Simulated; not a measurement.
# CaGdAlO₄: which moments are parallel?

CaGdAlO₄ in the tetragonal space group I4mm. Collinear spins, LDA+U. Red arrows stand for moments up, blue ones for moments down; the arrows' direction in space is only a way to draw them. Other atoms are drawn small. Thin lines mark a cell that repeats in the calculation.

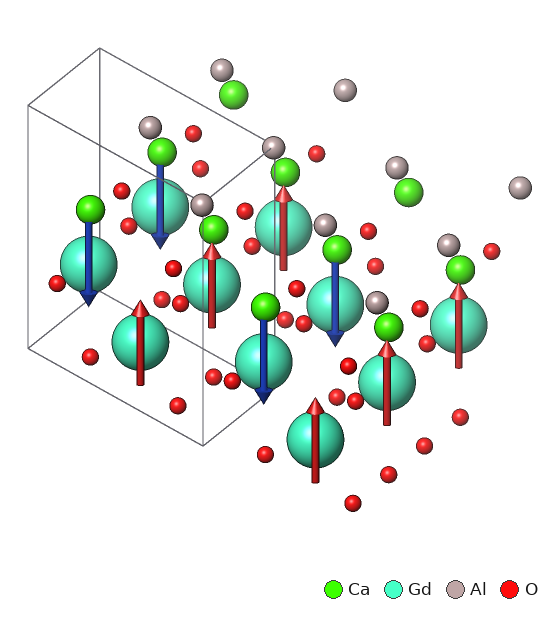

The Gd atoms carry 6.85 μB each, as the program attributes them to the atoms. Counted once each, as many moments point up as down, so the order is antiferromagnetic; the picture shows some atoms more than once. Seen from any one Gd atom, all four Gd at 3.69 Å are antiparallel; all four Gd at 5.23 Å are parallel; of the 8 Gd at 6.53 Å, 4 are parallel and 4 antiparallel. One run doesn't tell whether another order has a lower energy.

Cost of the run (SCF, LDA+U, spin-polarised, CaGdAlO4, 14 atoms, k-mesh 12×12×6, cutoff 420 eV): 92 s of wall time on 4 threads of Arm Neoverse V1, shared host.
